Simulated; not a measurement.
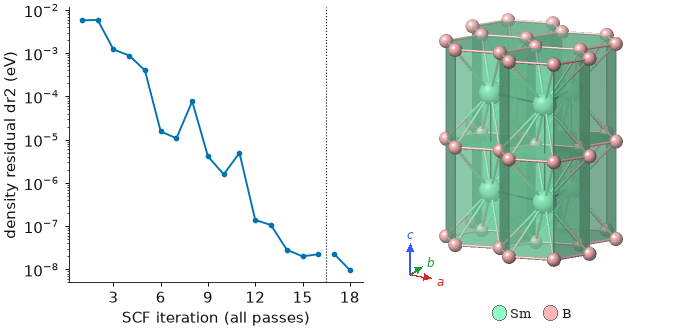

Beside the plot: the structure in its conventional cell.

The plot shows the SCF iterations of a calculation: density residual dr2. The dotted line parts a first SCF on fewer bands from the closing SCF on all bands, which starts from the first one's density. The run starts from the density of an earlier run. dr2 is the charge part; the magnetisation has a residual of its own.

SmB$_{2}$ (P6/mmm, 6 atoms in the cell); DFT, PAW plane waves, r2SCAN; cutoff 500 eV, 6×6×6 k-mesh, Fermi–Dirac smearing of 0.1 eV, collinear spins.

Question: Did the calculation converge?

Answer: The run converged; it took 18 iterations in all. There are 2 passes, of 16 and 2 iterations. In pass 1, the residual falls unevenly and jumps up by a factor of two or more twice on the way down. The program keeps the magnetisation out of the quasi-Newton mixer until iteration 7 and then restarts the mixer with it. The state reached needn't be the lowest one.

The run behind this (6 atoms in its input) needed 7.3 min on one thread (processor not recorded). The program was a development build.
